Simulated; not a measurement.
# BNH₄ (triplet): correlated methods under varied settings at distance B1–H4 along a hydrogen transfer = 1.798 Å

Aim: run BNH₄ (triplet) at one geometry under a spread of methods and options, and see what each costs and gives.

Program: an electronic-structure code, Gaussian basis. Level of theory: the settings change from run to run. These are calculated values, not measurements.

7 further runs of the same task are left out: 1 for a mislabelled method, 5 that didn't finish, 1 set aside as unsound or not needed.

**1. The geometry**

The geometry derives from fragments relaxed apart (PBE0/def2-TZVP) and kept rigid, so it is no stationary point. A hydrogen atom is moved between rigid fragments.

6 atoms, charge 0, spin multiplicity 3.

Atoms are counted from 1 here; the program's logs count them from 0.

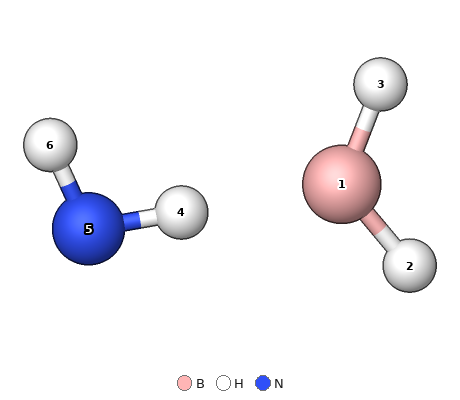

The structure; boron pink, hydrogen white, nitrogen blue; atoms are numbered from 1 in the order of the file.

**2. MP2 on ROHF/cc-pVDZ**

Input file in.yaml:

```yaml
crystal:
  periodic: [false, false, false]
  atoms:
    - {symbol: B, position_ang: [-1.507553, 0.035086, 0.000000]}
    - {symbol: H, position_ang: [-2.104286, 1.068657, 0.000000]}
    - {symbol: H, position_ang: [-2.104287, -0.998486, 0.000000]}
    - {symbol: H, position_ang: [0.290447, 0.035086, 0.000000]}
    - {symbol: N, position_ang: [1.330447, 0.035086, 0.000000]}
    - {symbol: H, position_ang: [1.599528, -0.969141, 0.000000]}
basis:
  gaussian: {orbitals: cc-pVDZ}
magnetization: {spin_polarized: false, initial_magnetization: 2}
hamiltonian: {pseudopotentials: {relativity: scalar}}
correlation: {method: mp2, electrons: valence}
scf: {lower_state_search: off}
output: {forces: true}
```

On the command line:

```bash
dft run in.yaml --threads 1 --pin off --events-out ev --progress --plain --max-ram 2393MiB
```

What it wrote (excerpt; [...] marks lines left out):

```text
Functional definition: HF
  name "HF"
  cite "Fock, Z. Phys. 61, 126 (1930) doi:10.1007/BF01340294"
  parent pbe
[...]
442 factors; integrals over basis functions are off by at most 1.5e-3 eV
[...]
mean field -2213.09981144 eV, -81.3299179773 hartree, gradient 1.8e-6 eV, S^2 2.000000; 0 other end points of the search recorded, 0 dependent functions left out
2 core orbitals not correlated: weight in the atoms' cores, before any rotation towards them, 1.000 or more for the frozen orbitals, at most 0.000 for the correlated occupied ones
reference -2213.09981144 eV, -81.3299179773 hartree; 7, 5 occupied and 39, 41 virtual orbitals, 442 factors
second order -5.98807540 eV of doubles, -0.12160590 eV of singles
[...]
Total energy: -2219.20949273 eV, -81.5544446237 hartree
Relativity: scalar
Atom 0 at    -1.507553     0.035086     0.000000 Å, force    -1.039577    -0.004774    -0.000000 eV/Å
Atom 1 at    -2.104286     1.068657     0.000000 Å, force     0.152659     0.400792     0.000000 eV/Å
Atom 2 at    -2.104287    -0.998486     0.000000 Å, force     0.143022    -0.419486     0.000000 eV/Å
Atom 3 at     0.290447     0.035086     0.000000 Å, force    -0.347999    -0.204964    -0.000000 eV/Å
Atom 4 at     1.330447     0.035086     0.000000 Å, force     1.410245     0.084457     0.000000 eV/Å
Atom 5 at     1.599528    -0.969141     0.000000 Å, force    -0.318350     0.143974     0.000000 eV/Å
Dipole moment:    -0.292510    -0.285473    -0.000000 e Å
Checks for a lower state left out: starts, cluster_reference, orbital_swaps, neighbouring_geometries, increment
```

Wall time 0.9 s (1 thread of Arm Neoverse N1, shared host).

**3. MP2 on UHF/6-31G**

Changes to in.yaml since step 2:

```diff
@@ -10,7 +10,5 @@
 basis:
-  gaussian: {orbitals: cc-pVDZ}
-magnetization: {spin_polarized: false, initial_magnetization: 2}
-hamiltonian: {pseudopotentials: {relativity: scalar}}
-correlation: {method: mp2, electrons: valence}
+  gaussian: {orbitals: 6-31G}
+magnetization: {spin_polarized: true, initial_magnetization: 2}
+correlation: {method: mp2, electrons: all}
 scf: {lower_state_search: off}
-output: {forces: true}
```

The command is unchanged.

What it wrote:

```text
Functional definition: HF
  name "HF"
  cite "Fock, Z. Phys. 61, 126 (1930) doi:10.1007/BF01340294"
  parent pbe
  exchange = exact_x
  correlation = 0
these checks for a lower state are left out or cut short: stability, starts, cluster_reference, orbital_swaps, neighbouring_geometries, increment
386 factors; integrals over basis functions are off by at most 2.8e-4 eV
mean field evaluation 1: about -2209.7344 eV, gradient 1.3e1 eV
mean field evaluation 2: about -2209.7303 eV, gradient 1.3e1 eV
mean field evaluation 4: about -2211.0788 eV, gradient 2.0e0 eV
mean field evaluation 8: about -2211.1309 eV, gradient 1.1e-3 eV
mean field -2211.13091831 eV, -81.2575624895 hartree, gradient 3.3e-6 eV, S^2 2.019728; 0 other end points of the search recorded, 0 dependent functions left out
reference -2211.13091831 eV, -81.2575624895 hartree; 9, 7 occupied and 17, 19 virtual orbitals, 386 factors
second order -3.57992449 eV of doubles, -0.00000000 eV of singles
Total energy: -2214.71084280 eV, -81.3891222879 hartree
Checks for a lower state left out: stability, starts, cluster_reference, orbital_swaps, neighbouring_geometries, increment
```

Run time: 0.24 s. Hardware: 1 thread of Arm Neoverse N1, shared host.

From the report: ⟨S²⟩ of the determinant 2.020 (pure triplet: 2.00).

**4. MP2 on ROHF/def2-mTZVP**

Changes to in.yaml since step 3:

```diff
@@ -10,5 +10,4 @@
 basis:
-  gaussian: {orbitals: 6-31G}
-magnetization: {spin_polarized: true, initial_magnetization: 2}
-correlation: {method: mp2, electrons: all}
-scf: {lower_state_search: off}
+  gaussian: {orbitals: def2-mTZVP, point_charges: [{charge: -0.50, position_ang: [4.788, -0.089, -0.363]}]}
+magnetization: {spin_polarized: false, initial_magnetization: 2}
+correlation: {method: mp2, electrons: outside_noble_gas}
```

The command is unchanged.

What it wrote:

```text
Functional definition: HF
  name "HF"
  cite "Fock, Z. Phys. 61, 126 (1930) doi:10.1007/BF01340294"
  parent pbe
  exchange = exact_x
  correlation = 0
474 factors; integrals over basis functions are off by at most 1.2e-3 eV
mean field evaluation 1: about -2210.9535 eV, gradient 1.8e1 eV
mean field evaluation 2: about -2210.9527 eV, gradient 1.8e1 eV
mean field evaluation 4: about -2212.3426 eV, gradient 3.1e0 eV
mean field evaluation 8: about -2212.3908 eV, gradient 2.7e-1 eV
mean field evaluation 16: about -2211.6272 eV, gradient 4.3e0 eV
mean field -2212.39198126 eV, -81.3039056983 hartree, gradient 3.0e-6 eV, S^2 2.000000; 3 other end points of the search recorded, 0 dependent functions left out
mean field evaluation 32: about -2212.5467 eV, gradient 2.4e0 eV
2 core orbitals not correlated: weight in the atoms' cores, before any rotation towards them, 1.000 or more for the frozen orbitals, at most 0.000 for the correlated occupied ones
reference -2212.39198126 eV, -81.3039056983 hartree; 7, 5 occupied and 41, 43 virtual orbitals, 474 factors
second order -5.64896495 eV of doubles, -0.12384363 eV of singles
Total energy: -2218.16478984 eV, -81.5160525007 hartree
```

It took 0.91 s on 1 thread of Arm Neoverse N1, shared host.

**5. CCSDT(Q)/B on UHF/STO-3G**

Changes to in.yaml since step 4:

```diff
@@ -10,4 +10,6 @@
 basis:
-  gaussian: {orbitals: def2-mTZVP, point_charges: [{charge: -0.50, position_ang: [4.788, -0.089, -0.363]}]}
-magnetization: {spin_polarized: false, initial_magnetization: 2}
-correlation: {method: mp2, electrons: outside_noble_gas}
+  gaussian: {orbitals: STO-3G, fitting: {mean_field: def2-universal-jkfit}}
+magnetization: {spin_polarized: true, initial_magnetization: 2}
+correlation: {method: ccsdt_q_b, electrons: outside_noble_gas}
+scf: {lower_state_search: light}
+output: {forces: true}
```

The command is unchanged.

What it wrote (excerpt; [...] marks lines left out):

```text
Functional definition: HF
  name "HF"
  cite "Fock, Z. Phys. 61, 126 (1930) doi:10.1007/BF01340294"
  parent pbe
[...]
224 factors; integrals over basis functions are off by at most 4.4e-3 eV
[...]
mean field -2183.44968006 eV, -80.2402957468 hartree, gradient 2.4e-6 eV, S^2 2.019454; 2 other end points of the search recorded, 0 dependent functions left out
determinant -2183.44968006 eV, -80.2402957468 hartree, with singles and doubles -2185.76416471 eV, -80.3253514888 hartree
determinant -2181.44024863 eV, -80.1664505037 hartree, with singles and doubles -2183.98478206 eV, -80.2599603828 hartree
determinant -2180.67473560 eV, -80.1383184188 hartree, with singles and doubles -2182.84809373 eV, -80.2181878570 hartree
[...]
reference -2183.44968006 eV, -80.2402957468 hartree; 7, 5 occupied and 5, 7 virtual orbitals, 224 factors
second order -1.53985609 eV of doubles, -0.00000000 eV of singles
cycle   1  -2.01839444 eV  change   -4.8e-1 eV  update   5.4e-2
[...]
cycle  17  -2.33186043 eV  change    4.1e-7 eV  update   8.1e-7
perturbative correction -0.00029777 eV, -0.0000109429 hartree
[...]
Total energy: -2185.78183826 eV, -80.3260009799 hartree
Atom 0 at    -1.507553     0.035086     0.000000 Å, force    -1.063709    -0.027013    -0.000000 eV/Å
Atom 1 at    -2.104286     1.068657     0.000000 Å, force     0.246524    -0.077636    -0.000000 eV/Å
Atom 2 at    -2.104287    -0.998486     0.000000 Å, force     0.225589     0.059688     0.000000 eV/Å
Atom 3 at     0.290447     0.035086     0.000000 Å, force    -3.050313    -0.486896     0.000000 eV/Å
Atom 4 at     1.330447     0.035086     0.000000 Å, force     3.630772     2.888880    -0.000000 eV/Å
Atom 5 at     1.599528    -0.969141     0.000000 Å, force     0.011137    -2.357023     0.000000 eV/Å
Dipole moment:    -0.222628    -0.266396    -0.000000 e Å
```

Wall time 16 s (1 thread of Arm Neoverse N1, shared host); peak memory 0.27 GiB.

From the report: ⟨S²⟩ of the determinant 2.019 (pure triplet: 2.00); correlation -2.3322 eV; T1 0.008; largest double amplitude 0.06.

**6. All runs side by side**

```
                                         level         correlated  functions  energy (eV)    time
          MP2 on ROHF/cc-pVDZ (relativity set)            valence         48   -2219.2095   0.9 s
                              MP2 on UHF/6-31G                all         26   -2214.7108  0.24 s
MP2 on ROHF/def2-mTZVP (beside a point charge)  outside noble gas         50   -2218.1648  0.91 s
                      CCSDT(Q)/B on UHF/STO-3G  outside noble gas         14   -2185.7818    16 s
```

**7. Outcome**

| quantity | value |
| --- | --- |
| runs | 4 |
| quickest | MP2 on UHF/6-31G, 0.24 s |
| slowest | CCSDT(Q)/B on UHF/STO-3G, 16 s |

In words: Total energies in different bases, with other cores or another treatment of relativity can't be set against each other. CCSDT(Q)/B on UHF/STO-3G took 67 times as long as MP2 on UHF/6-31G; the jobs differ in more than the method.
